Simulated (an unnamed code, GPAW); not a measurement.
**TiSeS (model structure): what the settings do to the optical spectrum**

Aim: to see which settings the spectrum of TiSeS (model structure) depends on. The cell was made here by substitution or stacking, whether or not such a phase is known. The cell is first relaxed with the unnamed code.

Calculated with GPAW 26.7.0; DFT, PBE, plane-wave PAW (GPAW data sets), scalar-relativistic, RPA, optical limit.

## (1) The starting structure

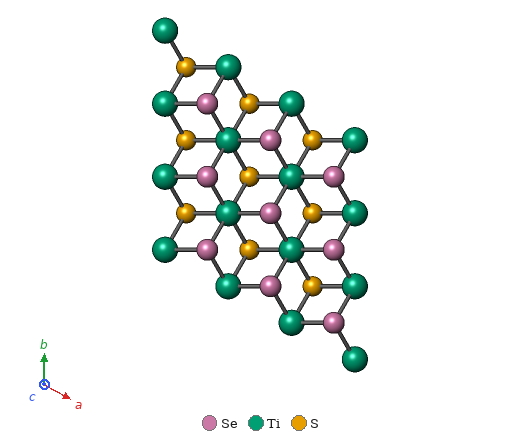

The starting structure, seen from above (selenium pink, titanium teal, sulfur orange). 3×3×1 cells are drawn. Some periodic images of atoms are drawn too.

The cell holds 3 atoms: 1 Se, 1 Ti and 1 S. Its edges and angles: a = 3.551 Å, b = 3.551 Å, c = 29.611 Å, α = 90.0°, β = 90.0°, γ = 120.0°. The S of the upper face replaced by Se in a single layer of TiS2. Vacuum lies along c. The height across the vacuum is the one that the program set for its solve, not the one typed.

## (2) Relaxation

The structure was built or cut out here, so it is relaxed before any spectrum is computed.

This step: DFT, PBE, plane-wave PAW, default files, scalar-relativistic, relaxation (unnamed code).

input.yaml

```yaml
crystal:
  lattice:
    - [3.5507349665, 2.9e-09, 0.0]
    - [-1.7753674857, 3.0750266816, 0.0]
    - [0.0, 0.0, 18.80316428]
  atoms:
    - { symbol: Se, position: [0.6666666667, 0.3333333333, 0.57725939] }
    - { symbol: Ti, position: [0.0, 0.0, 0.50009571] }
    - { symbol: S, position: [0.3333333333, 0.6666666667, 0.42274061] }
  periodic: [true, true, false]
kpoints:
  mp_grid: { grid: [7, 7, 1] }
scf:
  occupations: { method: fermi_dirac, width: 0.05 }
hamiltonian:
  xc: pbe
output:
  forces: true
  stress: true
  write_density: true
  write_potential: true
  elf: true
  volumetric_format: npy
relax:
  f_tol: 0.02
  max_steps: 50
  cell: {}
```

The run is started by

```console
> dft run input.yaml --threads 1 --pin off --max-ram 4096MiB --backend cpu --events-out ev --progress --plain --runs-dir out
```

Numbers of over 12 decimals in the logs are rounded to 6 here.

Log:

```text
[...]
F+E_penalty+E_count = -8874.46533705 eV   max|allowed force component| = 4.717e-3 eV/Å   (the final SCF, on the basis selected at the relaxed cell)
  cell:  # Å, volume = 308.5913 Å³
    - [3.468972, 2.7985472000354686e-9, 0]
    - [-1.734486, 3.004218, 0]
    - [0, 0, 29.610884]
  atoms:
    - { symbol: Se, position: [0.666667, 0.333333, 0.369369] }
    - { symbol: Ti, position: [2.0300177342787288e-18, 0, 0.314276] }
    - { symbol: S, position: [0.333333, 0.666667, 0.268928] }
[key lines of the parts left out:]
SCF converged after 7 iterations
Free energy (F): -8874.465337 eV
Fermi energy:    -5.441641 eV
P = ½ c Tr σ = -0.0026 N/m
```

Run time: 35 s. Hardware: 1 thread of Arm Neoverse V1, shared host; peak memory 0.46 GiB.

With the open boundary the program solves in a cell lengthened to 29.6 Å along the normal; volumes below are of that cell.

Relaxation path:

```tsv
step	energy less that of the first step (eV)	largest force component (eV/Å)	volume (Å³)
1	0.0000	1.7816	323.31
2	-0.1607	0.3001	312.36
3	-0.1638	0.2812	308.89
4	-0.1681	0.0238	308.78
5	-0.1682	0.0046	308.59
6*	-0.1680	0.0047	308.59
```

Relaxation steps marked * repeat the geometry before them on a plane-wave basis chosen anew for their cell, so energy and pressure can jump there.

The run keeps the 6 symmetry operations that it works with, so distortions that break them were not tested.

```tsv
cell as run	before	after	change
a (Å)	3.551	3.469	-2.3 %
b (Å)	3.551	3.469	-2.3 %
```

The atoms that moved most (Å, along periodic axes as changes of fractional coordinates times the final cell, across vacuum about the mean position):

```tsv
atom	dx	dy	dz	length
Ti2	0.000	0.000	-0.097	0.097
Se1	0.000	0.000	0.083	0.083
S3	0.000	0.000	0.014	0.014
```

Final coordinates:

```cif
data_structure
_symmetry_space_group_name_H-M 'P 1'
_symmetry_Int_Tables_number 1
_cell_length_a 3.4690
_cell_length_b 3.4690
_cell_length_c 29.6109
_cell_angle_alpha 90.000
_cell_angle_beta 90.000
_cell_angle_gamma 120.000
_cell_volume 308.59
loop_
_atom_site_label
_atom_site_type_symbol
_atom_site_fract_x
_atom_site_fract_y
_atom_site_fract_z
_atom_site_occupancy
Se1 Se 0.66667 0.33333 0.36937 1
Ti2 Ti 0.00000 0.00000 0.31428 1
S3 S 0.33333 0.66667 0.26893 1
```

The relaxation ends with a largest force component of 0.0047 eV/Å.

## (3) Ground state

First the ground state: is it a metal or has it a gap?

This step: DFT, PBE, plane-wave PAW (GPAW data sets), scalar-relativistic, ground state (GPAW 26.7.0).

The cell differs from the one that the last finished run ended in (c 29.611 → 18.803 Å).

gs.py

```python
from ase import Atoms
from ase.dft.bandgap import bandgap
from gpaw import GPAW, PW, FermiDirac

atoms = Atoms(['Se', 'Ti', 'S'],
              cell=[[3.468972332998, 0.000000002786, 0.000000000000],
                    [-1.734486168912, 3.004218164009, 0.000000000000],
                    [0.000000000000, 0.000000000000, 18.803164280000]],
              scaled_positions=[[0.666666666667, 0.333333333333, 0.579086738700],
                                [0.000000000000, 1.000000000000, 0.492326811700],
                                [0.333333333333, 0.666666666667, 0.420913261300]],
              pbc=[True, True, False])
atoms.calc = GPAW(mode=PW(450), xc='PBE', kpts={'size': (7, 7, 1), 'gamma': True},
                  occupations=FermiDirac(0.05), maxiter=150, txt='gs.txt')
print('energy (eV)', atoms.get_potential_energy())
print('Fermi level (eV)', atoms.calc.get_fermi_level())
print('valence electrons', atoms.calc.get_number_of_electrons())
print('gap (eV)', bandgap(atoms.calc, output=None)[0])
print('direct gap (eV)', bandgap(atoms.calc, direct=True, output=None)[0])
atoms.calc.write('gs.gpw')
```

The run is started by

```console
> OMP_NUM_THREADS=1 python gs.py
```

Log:

```text
__  _  _
 | _ |_)|_||  |
 |__||  | ||/\| - 26.7.0

Versions:
  Python: 3.12.14
  ASE:    3.29.0
  Numpy:  2.5.5
  Scipy:  1.18.1
  Libxc:  7.0.0

Input parameters:
  mode=PW(ecut=450.000000),
  kpts=MonkhorstPack(size=(7, 7, 1), gamma=True),
  maxiter=150,
  occupations=Occupations(name='fermi-dirac', width=0.05, fixmagmom=False),
  xc=XC(name='PBE')

Diagonalizing LCAO Hamiltonian
Converting LCAO to pw mode

[...]
|          0 |       -59.505 |     2.000 |
|        ... |               |           |
|          2 |       -35.714 |     2.000 |
|          3 |       -35.714 |     2.000 |
[...]
|         17 |         2.926 |     0.000 |
|         18 |         3.365 |     0.000 |

No gap
No difference between direct/indirect transitions
vacuum-level: 3.634  # V

--- standard output ---
energy (eV) -17.857918
Fermi level (eV) -1.806616
valence electrons 24.0
gap (eV) 0.0
direct gap (eV) 0.0
[key lines of the parts left out:]
Converged in 14 steps
Free energy:     -17.862119
dipole moment: (-4.997573, -9.906675, 0.006332)  # |e|*Ang
```

Numbers from this step:

- energy: -17.86 eV
- Fermi energy: -1.807 eV
- electrons: 24

There are states at the Fermi level within the smearing, so the occupations stay smeared and the carriers get a Drude term.

## (4) Bands for the response

The response needs many more empty bands than the density does.

This step: DFT, PBE, plane-wave PAW (GPAW data sets), scalar-relativistic, bands at fixed density (GPAW 26.7.0).

nscf.py

```python
from ase.dft.bandgap import bandgap
from gpaw import GPAW, FermiDirac

calc = GPAW('gs.gpw').fixed_density(kpts={'size': (24, 24, 1), 'gamma': True}, nbands=53, convergence={'bands': 47},
                                    occupations=FermiDirac(0.05), txt='nscf.txt')
print('gap (eV)', bandgap(calc, output=None)[0])
print('direct gap (eV)', bandgap(calc, direct=True, output=None)[0])
print('top band over the Fermi level (eV)', min(calc.get_eigenvalues(kpt=k)[46] for k in range(len(calc.get_ibz_k_points()))) - calc.get_fermi_level())
calc.write('full.gpw', mode='all')
```

The run is started by

```console
> OMP_NUM_THREADS=1 python nscf.py
```

Log:

```text
Diagonalizing LCAO Hamiltonian
Converting LCAO to pw mode
convergence criteria:
- Maximum integral of absolute [eigenst]ate change: 4e-08 eV^2 / valence electron
maximum number of iterations: 150

SCF iterations
|iter     |      energy | eigst |  dens |
|iter:   1||             | +3.42 |       |
|iter:   2||             | +2.04 |       |
|iter:   3||             | +1.14 |       |
[...]
|iter:  15||             | -7.07 |       |
|iter:  16||             | -7.39 |       |
|iter:  17||             | -7.67c|       |
SCF steps: 17
  __  _  _
 | _ |_)|_||  |
 |__||  | ||/\| - 26.7.0

Versions:
  Python: 3.12.14
  ASE:    3.29.0
  Numpy:  2.5.5
  Scipy:  1.18.1
  Libxc:  7.0.0

Input parameters:
  mode=PW(ecut=450.000000),
  convergence={'bands': 47},
  gpts=array([18, 18, 96]),
  kpts=MonkhorstPack(size=(24, 24, 1), gamma=True),
  maxiter=150,
  nbands=53,
  occupations=Occupations(name='fermi-dirac', width=0.05, fixmagmom=False),
  parallel={},
  xc=XC(name='PBE')

--- standard output ---
gap (eV) 0.0
direct gap (eV) 0.0
top band over the Fermi level (eV) 17.174587
```

## (5) Dielectric function, RPA

Local fields let the induced charge screen the field inside the cell, which as a rule lowers ε, most along directions where the density is uneven.

This step: DFT, PBE, plane-wave PAW (GPAW data sets), scalar-relativistic, RPA, optical limit (GPAW 26.7.0).

df.py

```python
from gpaw.response.df import DielectricFunction

df = DielectricFunction('full.gpw', frequencies={'type': 'nonlinear', 'domega0': 0.03, 'omega2': 8},
                        ecut=50,
                        eta=0.1,
                        nbands=47,
                        truncation='2D',
                        rate=0.05,
                        txt='df.txt')
for direction in ['x', 'z']:
    df.get_polarizability(xc='RPA', direction=direction, filename=f'df_{direction}.csv')
```

The run is started by

```console
> OMP_NUM_THREADS=1 python df.py
```

Log:

```text
Using integrator: PointIntegrator
NonLinearFrequencyDescriptor(from 0.000 to 79.533 eV, 519 points)
Nonperiodic BCs:  [False False  True]
Using integrator: PointIntegrator
NonLinearFrequencyDescriptor(from 0.000 to 79.533 eV, 519 points)
Nonperiodic BCs:  [False False  True]
Using integrator: PointIntegrator

Calculating chi0 body with:
    Ground state adapter containing:
    Number of spins: 1
    Number of kpoints: 576
    Number of irreducible kpoints: 61
    Number of completely occupied states: 10
    Number of partially occupied states: 14

[...]
Integral kind: spectral function wings

Calculating drude chi0 with:
    Number of frequency points:519
    Plasma frequency decay rate: 0.05 eV

    Ground state adapter containing:
    Number of spins: 1
    Number of kpoints: 576
    Number of irreducible kpoints: 61
    Number of completely occupied states: 10
    Number of partially occupied states: 14

Symmetries of q_c:
    Direct symmetries (Uq -> q): 6
    Indirect symmetries (TUq -> q): 6
In total 12 allowed symmetries.

61 groups of equivalent kpoints. 89.409722% reduction.

Integral kind: intraband
Plasma frequency:
[[1.37-0.j 0.  -0.j 0.  +0.j]
 [0.  -0.j 1.37-0.j 0.  +0.j]
 [0.  +0.j 0.  +0.j 0.  -0.j]]
```

Numbers from this step:

```
strongest absorbance peak : 3.903 eV
peak absorbance           : 12.15 %
```

The absorbance of the free sheet, E ∥ x has structure finer than the step of the table below, so its rows give means over 1 eV, whole bins alone (the curve runs from 0.305 to 17.2 eV). Peaks (eV: height): 1.4: 11.8, 3.9: 12.1, 5.5: 9.14, 7.7: 7.35, 10.2: 10.9, 17.0: 5.21.

Table of absorbance of the free sheet, E ∥ x by photon energy; means over each step:

```tsv
photon energy (eV)	absorbance of the free sheet, E ∥ x (%)
1	6.58
2	4.73
3	6.12
4	10.6
5	9.63
6	6.02
7	4.09
8	6.29
9	8.81
10	9.40
11	7.84
12	6.58
13	6.22
14	6.26
15	5.32
16	4.04
```

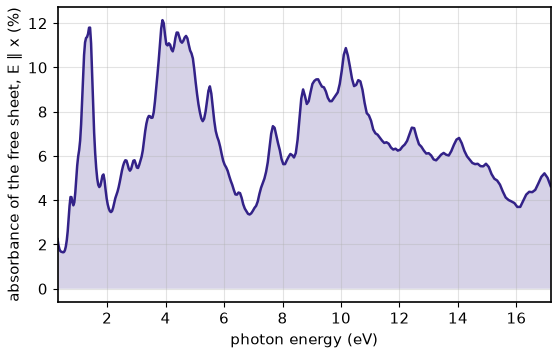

Absorbance of the free sheet, E ∥ x against photon energy.

## (6) Fewer bands

Against step 5, at the same geometry, the band count changes.

How many empty bands does the window need?

Changes to df.py since step 5:

```diff
@@ -5,3 +5,3 @@
                         eta=0.1,
-                        nbands=47,
+                        nbands=23,
                         truncation='2D',
@@ -9,3 +9,3 @@
                         txt='df.txt')
-for direction in ['x', 'z']:
+for direction in ['x']:
     df.get_polarizability(xc='RPA', direction=direction, filename=f'df_{direction}.csv')
```

The run is started by

```console
> OMP_NUM_THREADS=1 python df.py
```

Log:

```text
Using integrator: PointIntegrator
NonLinearFrequencyDescriptor(from 0.000 to 67.765 eV, 502 points)
Nonperiodic BCs:  [False False  True]
Using integrator: PointIntegrator
NonLinearFrequencyDescriptor(from 0.000 to 67.765 eV, 502 points)
Nonperiodic BCs:  [False False  True]
Using integrator: PointIntegrator

Calculating chi0 body with:
    Ground state adapter containing:
    Number of spins: 1
    Number of kpoints: 576
    Number of irreducible kpoints: 61
    Number of completely occupied states: 10
    Number of partially occupied states: 14

[...]
Integral kind: spectral function wings

Calculating drude chi0 with:
    Number of frequency points:502
    Plasma frequency decay rate: 0.05 eV

    Ground state adapter containing:
    Number of spins: 1
    Number of kpoints: 576
    Number of irreducible kpoints: 61
    Number of completely occupied states: 10
    Number of partially occupied states: 14

Symmetries of q_c:
    Direct symmetries (Uq -> q): 6
    Indirect symmetries (TUq -> q): 6
In total 12 allowed symmetries.

61 groups of equivalent kpoints. 89.409722% reduction.

Integral kind: intraband
Plasma frequency:
[[1.37-0.j 0.  -0.j 0.  +0.j]
 [0.  -0.j 1.37-0.j 0.  +0.j]
 [0.  +0.j 0.  +0.j 0.  -0.j]]
```

This step gave:

| Property | Result |
| --- | --- |
| strongest absorbance peak | 3.905 eV |
| peak absorbance | 12.21 % |

The runs together. The absorbance of the free sheet by photon energy; read off at these points:

```tsv
photon energy (eV)	base run (%)	fewer bands (%)
1.0	5.85	5.85
1.4	11.8	11.9
2.0	3.96	4.03
3.0	5.56	5.59
4.0	11.3	11.4
4.4	11.6	11.7
5.0	9.68	9.93
6.0	5.68	-
7.0	3.56	-
8.0	5.73	-
9.0	9.12	-
9.2	9.46	-
10.0	9.63	-
10.2	10.7	-
11.0	7.68	-
12.0	6.27	-
13.0	6.13	-
14.0	6.78	-
15.0	5.59	-
16.0	3.75	-
17.0	5.14	-
```

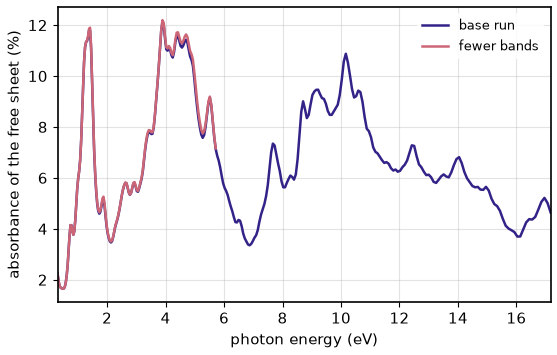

Absorbance of the free sheet against photon energy.

The strongest peak hardly moves (3.903 to 3.905 eV).

## (7) Carrier damping, 0.4 eV

The carriers' scattering rate is a typed number in the Drude term.

Changes to df.py since step 6:

```diff
@@ -5,5 +5,5 @@
                         eta=0.1,
-                        nbands=23,
+                        nbands=47,
                         truncation='2D',
-                        rate=0.05,
+                        rate=0.4,
                         txt='df.txt')
```

The run is started by

```console
> OMP_NUM_THREADS=1 python df.py
```

Log:

```text
Using integrator: PointIntegrator
NonLinearFrequencyDescriptor(from 0.000 to 79.533 eV, 519 points)
Nonperiodic BCs:  [False False  True]
Using integrator: PointIntegrator
NonLinearFrequencyDescriptor(from 0.000 to 79.533 eV, 519 points)
Nonperiodic BCs:  [False False  True]
Using integrator: PointIntegrator

Calculating chi0 body with:
    Ground state adapter containing:
    Number of spins: 1
    Number of kpoints: 576
    Number of irreducible kpoints: 61
    Number of completely occupied states: 10
    Number of partially occupied states: 14

[...]
Integral kind: spectral function wings

Calculating drude chi0 with:
    Number of frequency points:519
    Plasma frequency decay rate: 0.4 eV

    Ground state adapter containing:
    Number of spins: 1
    Number of kpoints: 576
    Number of irreducible kpoints: 61
    Number of completely occupied states: 10
    Number of partially occupied states: 14

Symmetries of q_c:
    Direct symmetries (Uq -> q): 6
    Indirect symmetries (TUq -> q): 6
In total 12 allowed symmetries.

61 groups of equivalent kpoints. 89.409722% reduction.

Integral kind: intraband
Plasma frequency:
[[1.37-0.j 0.  -0.j 0.  +0.j]
 [0.  -0.j 1.37-0.j 0.  +0.j]
 [0.  +0.j 0.  +0.j 0.  -0.j]]
```

Read-outs, printed or worked out from the files:

* strongest absorbance peak: 1.398 eV
* peak absorbance: 12.24 %

The runs together. The absorbance of the free sheet by photon energy; read off at these points:

```tsv
photon energy (eV)	base run (%)	carrier damping, 0.4 eV (%)
1.0	5.85	-
1.4	11.8	12.2
2.0	3.96	4.23
3.0	5.56	5.67
4.0	11.3	11.3
4.4	11.6	11.6
5.0	9.68	9.72
6.0	5.68	5.71
7.0	3.56	3.58
8.0	5.73	5.75
9.0	9.12	9.13
9.2	9.46	9.47
10.0	9.63	9.64
10.2	10.7	10.7
11.0	7.68	7.69
12.0	6.27	6.28
13.0	6.13	6.13
14.0	6.78	6.79
15.0	5.59	5.59
16.0	3.75	3.76
17.0	5.14	5.14
```

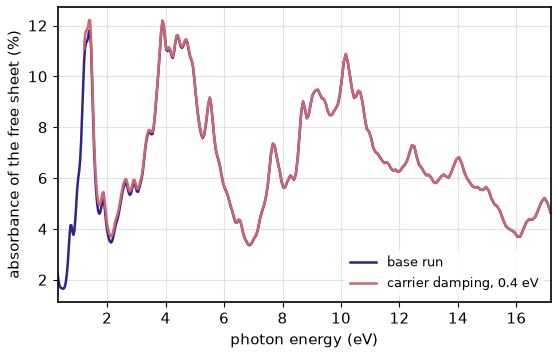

Absorbance of the free sheet, plotted against photon energy.

The strongest peak, at 3.90 eV before, now lies at 1.40 eV (another peak of like height takes the lead).

[end of part 1 of 2]

[Machine, clock and banner lines and Python warnings are left out of the logs.]

[Logs are printed without paths, hosts, clocks, repeated set-up lines and the standing remarks that a program may print on its own settings, such as how far it seeks lower states.]

[Hosts, paths, dates, database ids (printed as entryN), source tags and the programs' standing remarks are cut or masked in the printed files.]
